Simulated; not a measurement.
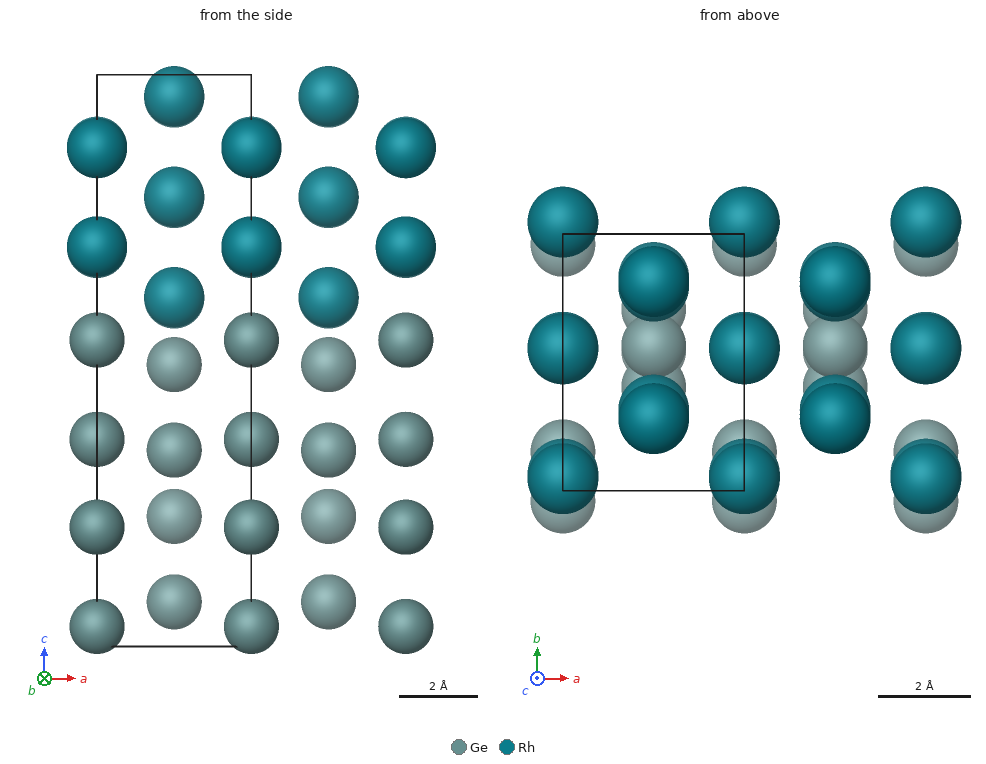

A spheres-only picture of a periodic stack of two materials, seen from the side and from above; the box is the simulation cell in a reduced setting, and 2×1 cells are drawn in the plane (a layer on the cell's face shows at both ends).

Q: What does the stack consist of?

A: Ge (1 1 0) (Fd-3m, 8 atoms) and Rh (1 1 0) (Fm-3m, 10 atoms).

Q: Give the in-plane cell and the period of the stack.

A: The in-plane vectors are 3.97 and 5.62 Å long, those of Ge, to which Rh is strained; the stack repeats after 14.7 Å.

The atoms and the stacking vector were relaxed with DFT LDA, scalar-relativistic, plane waves, PAW, the in-plane cell held. The two parents, named as they started, are listed structures, not always the stable forms, and thin layers can change their stacking on relaxation.

The LDA cell relaxation behind this (18 atoms in its input) took 23 min of wall time on 4 threads of Intel Xeon Platinum 8259CL (Skylake/Cascade Lake), with a peak memory of 2.5 GiB. The host was shared with other jobs. The program was a development build.
